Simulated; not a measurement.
# Atoms in BN

BN (space group Fmm2, No. 42), a = 2.490 Å, b = 6.555 Å and c = 4.307 Å. This is the relaxed structure, by LDA.

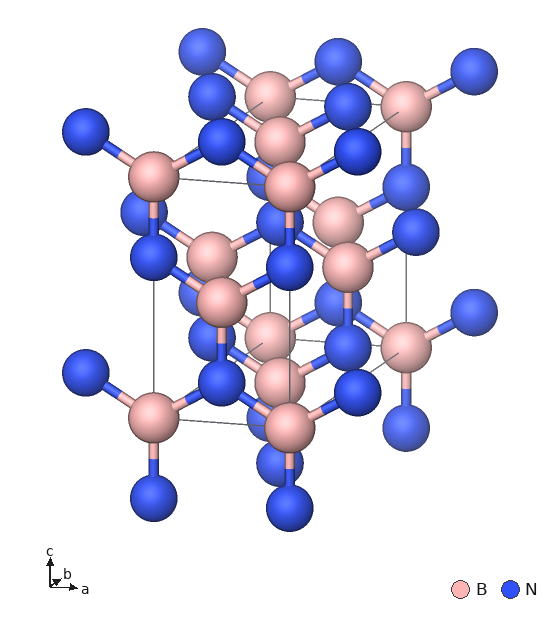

Atoms beyond the cell are drawn where they complete the neighbours of those inside.

Each B has three N neighbours, 1.44 Å away, in a flat triangle. Each N is bound to three B. The bonds drawn link the atoms into layers; none run from one layer to the next.

With 4 formula units in a cell of 70.3 Å³ the density is 2.34 g/cm³. This is not the usual form of BN, which has the space group P6₃/mmc.

Measured cost: 7.5 s on 2 threads of Arm Neoverse V2, shared host (cell relaxation, LDA, BN, 2 atoms, k-mesh 12×12×12, cutoff 420 eV).
